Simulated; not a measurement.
## SrMg: field-gradient calculation

- system: SrMg (R-3m, 2 atoms in the cell)
- method: DFT, LDA, PAW with the program's default frozen-core files, scalar-relativistic, no spin polarisation

The structure derives from an entry of the Crystallography Open Database. It belongs to a series of runs on one base structure; here: equal xy, yz and zx shear strains of -1 %, PAW files. Figures and captions count atoms from 1; the log counts them from 0 in places.

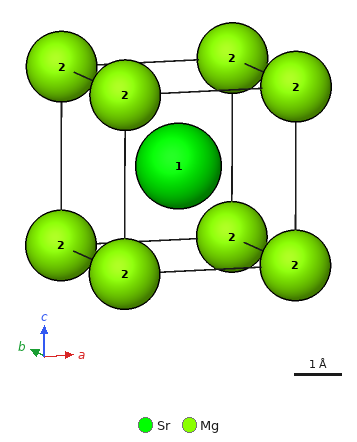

**Figure 1.** The structure as given in the input (spheres-only view of the cell of the calculation, seen slightly off an axis; atoms are numbered from 1 in the order of the input).

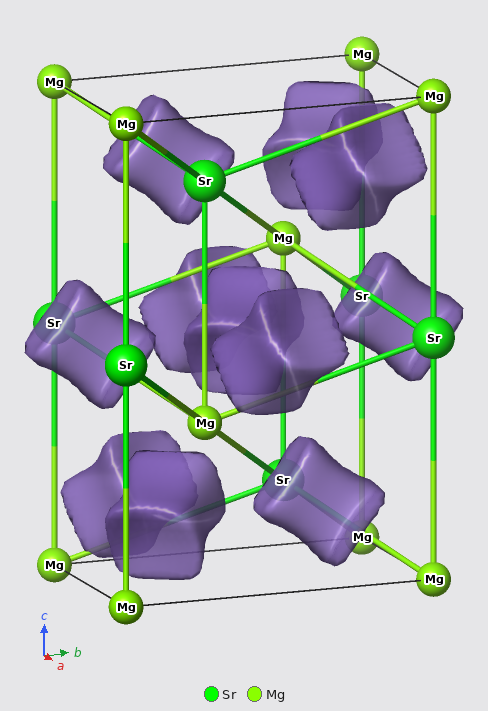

**Figure 2.** Isosurface of the electron localisation function at 0.6 (purple), seen slightly off an axis. Core shells and regions of very low density are left out. Sticks mark near contacts. The outline is the cell set on symmetry axes. Values along the shortest contacts: Sr–Mg (3.34 Å): the ELF is about 0.20 at the midpoint (no localised pair between them). Sr–Mg (3.39 Å): the ELF is about 0.20 at the midpoint; no localised pair between them. The fields are those of the smooth PAW valence density.

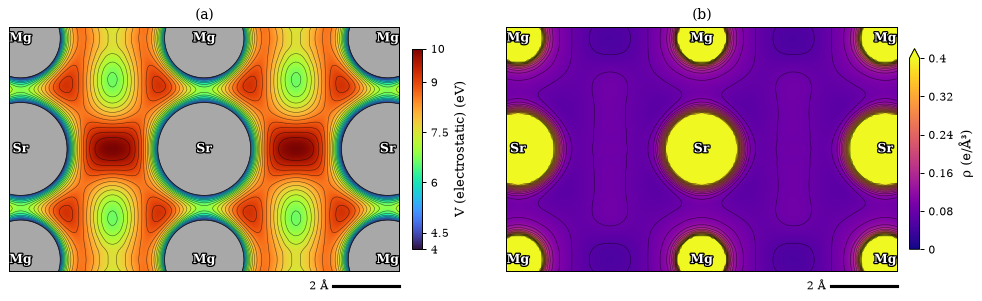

**Figure 3.** (a) electrostatic potential (local pseudopotential plus Hartree) felt by an electron; (b) valence pseudo-density on the (010) plane of the conventional cell. Grey discs, where drawn, cover atomic cores. Atoms in the plane: Sr and Mg. Sr–Mg (3.34 Å): ρ at the midpoint is about 0.09 e/Å³. Away from the nuclei the density in this plane falls to 0.05 e/Å³ at its lowest. Outside the cores the potential energy rises away from the atoms and is highest about 1.9 Å from the nearest atoms; outside the discs it spans about 5 eV, and its zero is arbitrary.

The input that produced these results follows, with the program's output.

## Input file
```yaml
crystal:
  lattice:
    - [3.9, -0.0195, -0.0195]
    - [-0.0195, 3.9, -0.0195]
    - [-0.0195, -0.0195, 3.9]
  atoms:
    - { symbol: Sr, position: [0.5, 0.5, 0.5] }
    - { symbol: Mg, position: [0.0, 0.0, 0.0] }
kpoints:
  mp_grid: { grid: [9, 9, 9] }
scf:
  occupations: { method: fermi_dirac, width: 0.05 }
hamiltonian:
  xc: lda
  pseudopotentials: { kind: paw }
output:
  forces: true
  stress: true
  eigenvalues: true
  efg: { contact_densities: true }
  write_density: true
  write_potential: true
  elf: true
  volumetric_format: npy
```

Launch command:
```bash
dft run input.yaml --threads 1 --pin off --max-ram 3072MiB --backend cpu --events-out ev --progress --plain --runs-dir out
```

## Output
```
Sr: output.efg is read without spin–orbit coupling, which moves field gradients at and beside such atoms by some per cent and up to a factor of two; PAW files take it under magnetization.noncollinear and magnetization.spin_orbit
Engine: dft, aarch64-unknown-linux-gnu
Pseudopotentials: kind: paw
Pseudopotential: Sr, paw, valence charge 10, recommended cutoff 420 eV (normal), Sr.paw
Pseudopotential: Mg, paw, valence charge 10, recommended cutoff 420 eV (normal), Mg.paw
Functional definition: SPW92
  exchange = slater_x
  correlation = pw_c
Crystal: 2 atoms, lattice volume = 59.315 Å³
Basis set: ecut = 420 eV, 1177 PW (Γ)
Bands: 14, of which v1, the nominal top of the filled ones, is band 10 counted from 1 (9 counted from 0)
Symmetry: 12 space group operations
Space group: R-3m (ITA 166), of the structure as read, at distance tolerance 3.9e-5 Å
k-points: 85 of 729
Non-local potential: Sr, projectors of the file, l = 0: 3, l = 1: 2, l = 2: 2
Non-local potential: Mg, projectors of the file, l = 0: 3, l = 1: 2, l = 2: 1
PAW form: soft (Blöchl's): semilocal exchange-correlation on the pseudo side does not see the compensation charge
PAW frozen core: Sr, regenerated for the run's functional, and the local potential with it (the file was generated under x = pbe(κ = 0.804, μ = 0.2195149727645171), c = pbe(β = 0.06672455060314922))
PAW frozen core: Mg, regenerated for the run's functional, and the local potential with it (the file was generated under x = pbe(κ = 0.804, μ = 0.2195149727645171), c = pbe(β = 0.06672455060314922))
PAW one-centre angular grid: Sr, 110 points (default); XC on 64 Gauss nodes
PAW one-centre angular grid: Mg, 110 points (default); XC on 64 Gauss nodes
Initial density: superposition of atomic densities (neutral atoms: chi_scale 0, normalization atom), corrected by the library's trained network
Initial wavefunctions: pseudopotential atomic-orbital guess
Functional: x = slater, c = lda
SCF iter   1: F=—  HF=-5346.010943 eV  |F-HF|=—  |Δ(HF+E_count)|=         —  Δρ=4.98e-3  dr2=4.57e-3  ethr=1.77e-3  ⟨swp⟩=6.9  Hψ=7722  notcnv=0
preconditioner: auto → Kerker (q_TF=auto, 2.276 Å⁻¹)  [metal: Δε(μ)=0.156 eV  Ē_g=4.187 eV  σ=0.050 eV  W_gap=0.47  n_scr=12 (ndim 8)  ℏωp=9.6 eV  f_vac=0.000  D(μ)=1.48/eV (n_scr^D=6)]
SCF iter   2: F=—  HF=-5346.007314 eV  |F-HF|=—  |Δ(HF+E_count)|=   3.63e-3  Δρ=2.19e-3  dr2=1.04e-3  ethr=2.29e-5  ⟨swp⟩=2.0  Hψ=2766  notcnv=0
SCF iter   3: F=—  HF=-5346.007121 eV  |F-HF|=—  |Δ(HF+E_count)|=   1.93e-4  Δρ=5.44e-4  dr2=1.24e-4  ethr=5.22e-6  ⟨swp⟩=2.1  Hψ=1563  notcnv=0
SCF iter   4: F=—  HF=-5346.007143 eV  |F-HF|=—  |Δ(HF+E_count)|=   2.22e-5  Δρ=1.18e-4  dr2=4.69e-6  ethr=6.19e-7  ⟨swp⟩=2.7  Hψ=1892  notcnv=0
SCF iter   5: F=—  HF=-5346.007142 eV  |F-HF|=—  |Δ(HF+E_count)|=   1.36e-6  Δρ=2.94e-5  dr2=5.32e-7  ethr=2.35e-8  ⟨swp⟩=2.7  Hψ=1906  notcnv=0
SCF iter   6: F=-5346.007141 eV  HF=-5346.007141 eV  |F-HF|=1.07e-8  |Δ(HF+E_count)|=   2.85e-7  Δρ=6.98e-6  dr2=2.80e-8  ethr=5.00e-10  ⟨swp⟩=11.9  Hψ=9677  notcnv=0
SCF 1 converged in 6 iterations: F = -5346.007141 eV  dr2 = 2.80e-8
  greatest PAW one-centre occupation: 1.000 electrons in one spin orbital (limit 2), on the Mg atom at site 1 (counted from 0), in its partial waves of l = 1
SCF converged after 6 iterations
Free energy (F): -5346.007141 eV
Harris-Foulkes:  -5346.007141 eV  (|F-HF|=1.07e-8)
Internal energy: -5345.995386 eV  (E = F + TS)
E sigma→0 (E₀):  -5346.001264 eV
Entropy (-TS):   -0.011755 eV (-5.878 meV/atom)
Fermi energy:    6.960861 eV
--- Per-component energies (eV) ---
  E_band       = -449.706075
  E_kinetic    = 321.586083
  E_local      = -2315.302959  (includes V_loc(G=0)·N_el)
  E_nonlocal   = 303.709550
  E_hartree    = 755.399908
  E_xc         = -199.647831
  E_vxc        = -198.302767  (∫ρ·V_xc dr)
  E_paw        = -2868.509231  (= ΣΔE_a)
  E_vpaw       = -72.190520  (= ΣTr[D̂ρ^β])
  E_aug_tail   = -0.000000  (compensation charges beyond the density's cutoff)
  E_ewald      = -1343.675520
  E_core_change = 0.444615  (= ΣΔE_core)
  E_smearing   = -0.011755  (= −TS)
  E_closure    = 0.000000  (closes the sum)
  Σ components = -5346.007141   (vs F -5346.007141, Δ=0.00e0)
--- Forces (eV/Å), atoms counted from 1 ---
  atom   1  Sr     0.00000000     0.00000000    -0.00000000
  atom   2  Mg    -0.00000000    -0.00000000     0.00000000
  max |Σ_I F_I| component: 3.09e-30 eV/Å
--- Stress (GPa, compression-positive) ---
        3.438147       0.311403       0.311403
        0.311403       3.438147       0.311403
        0.311403       0.311403       3.438147
  P = ⅓ Tr σ = 3.4381 GPa (34.381 kbar)
--- PAW observables at the nuclei: V_zz in 10²¹ V/m², potentials from the cell's mean, atoms counted from 1 ---
  atom   1  Sr V_zz =    +0.084356   η = 0.0000   by run symmetry: allowed
            electrostatic potential = -5507.031680 V   contact ρ = 399284.313015 e/Å³
  atom   2  Mg V_zz =    +0.104829   η = 0.0000   by run symmetry: allowed
            electrostatic potential = -1100.731101 V   contact ρ = 7720.986281 e/Å³
--- Band table (eV; the first three rows and the last of 85) ---
  k-point 0: bands = ["-68.1131", "-35.5456", "-35.5400", "-35.5400", "-28.5141", "-10.4960", "-10.4856", "-10.4856", "1.6900", "7.5726", "7.5726", "11.3681", "11.3681", "11.3692"]
  k-point 1: bands = ["-68.1131", "-35.5457", "-35.5401", "-35.5400", "-28.5121", "-10.5270", "-10.4887", "-10.4823", "1.8470", "7.4726", "7.6590", "10.7913", "10.8313", "11.1220"]
  k-point 2: bands = ["-68.1131", "-35.5458", "-35.5404", "-35.5399", "-28.5068", "-10.6193", "-10.4808", "-10.4741", "2.2988", "6.9739", "7.9031", "10.0976", "10.1571", "11.1217"]
  k-point 84: bands = ["-68.1130", "-35.5468", "-35.5412", "-35.5412", "-28.4642", "-10.7000", "-10.6989", "-10.6980", "5.8300", "6.1911", "6.2417", "8.4886", "10.3852", "10.6249"]
```

## File rho_z.tsv
```
# z_ang	rho[e/angstrom^3]
# format = dft-planar-average/11
# lattice	3.900000000	-0.019500000	-0.019500000
# lattice	-0.019500000	3.900000000	-0.019500000
# lattice	-0.019500000	-0.019500000	3.900000000
# sites	2
# site	38	1.930500000	1.930500000	1.930500000
# site	12	0.000000000	0.000000000	0.000000000
0.000000	9.145919e-1
0.144448	7.895050e-1
0.288896	5.112303e-1
0.433344	2.638323e-1
0.577792	1.396214e-1
0.722240	1.071461e-1
0.866688	1.116152e-1
1.011136	1.357593e-1
1.155584	1.822706e-1
1.300032	2.510959e-1
1.444481	3.298909e-1
1.588929	3.958184e-1
1.733377	4.326046e-1
1.877825	4.443180e-1
2.022273	4.443180e-1
2.166721	4.326046e-1
2.311169	3.958184e-1
2.455617	3.298909e-1
2.600065	2.510959e-1
2.744513	1.822706e-1
2.888961	1.357593e-1
3.033409	1.116152e-1
3.177857	1.071461e-1
3.322305	1.396214e-1
3.466753	2.638323e-1
3.611201	5.112303e-1
3.755649	7.895050e-1
```

## File v_z.tsv
```
# z_ang	v_es[eV]	v_tot[eV]
# format = dft-planar-average/11
# xc	lda
# density_cutoff_ev	1680
# datasets	Sr=:simpson_from_first_knot:soft:shift=-1598758	Mg=:simpson_from_first_knot:soft:shift=-2528677
# lattice	3.900000000	-0.019500000	-0.019500000
# lattice	-0.019500000	3.900000000	-0.019500000
# lattice	-0.019500000	-0.019500000	3.900000000
# sites	2
# site	38	1.930500000	1.930500000	1.930500000
# site	12	0.000000000	0.000000000	0.000000000
0.000000	1.053521e0	-7.394252e0
0.144448	1.433316e0	-6.968926e0
0.288896	2.446120e0	-5.830034e0
0.433344	3.742523e0	-4.360638e0
0.577792	4.872904e0	-3.073755e0
0.722240	5.504359e0	-2.382434e0
0.866688	5.570857e0	-2.411958e0
1.011136	5.192664e0	-3.046265e0
1.155584	4.249557e0	-4.363785e0
1.300032	2.443639e0	-6.607296e0
1.444481	-2.159353e-1	-9.720783e0
1.588929	-3.239218e0	-1.317102e1
1.733377	-5.857078e0	-1.613195e1
1.877825	-7.365835e0	-1.783465e1
2.022273	-7.365835e0	-1.783465e1
2.166721	-5.857078e0	-1.613195e1
2.311169	-3.239218e0	-1.317102e1
2.455617	-2.159353e-1	-9.720783e0
2.600065	2.443639e0	-6.607296e0
2.744513	4.249557e0	-4.363785e0
2.888961	5.192664e0	-3.046265e0
3.033409	5.570857e0	-2.411958e0
3.177857	5.504359e0	-2.382434e0
3.322305	4.872904e0	-3.073755e0
3.466753	3.742523e0	-4.360638e0
3.611201	2.446120e0	-5.830034e0
3.755649	1.433316e0	-6.968926e0
```

## Summary

- outcome: converged
- space group (tolerance 0.01 Å): R-3m (166)
- electrons treated: 20
- free energy: −5346.0071 eV
- Fermi energy: 6.961 eV
- pressure: 3.44 GPa
- field gradient V_zz (10²¹ V/m²): Sr 0.0844, Mg 0.10
- largest force (length of the vector): under 0.001 eV/Å
- hardware: 1 thread of Arm Neoverse V1, 24 GiB of memory available, shared host
- wall time: 6.1 s
- peak memory: 0.37 GiB

The program warns: the field gradients leave out spin–orbit coupling.
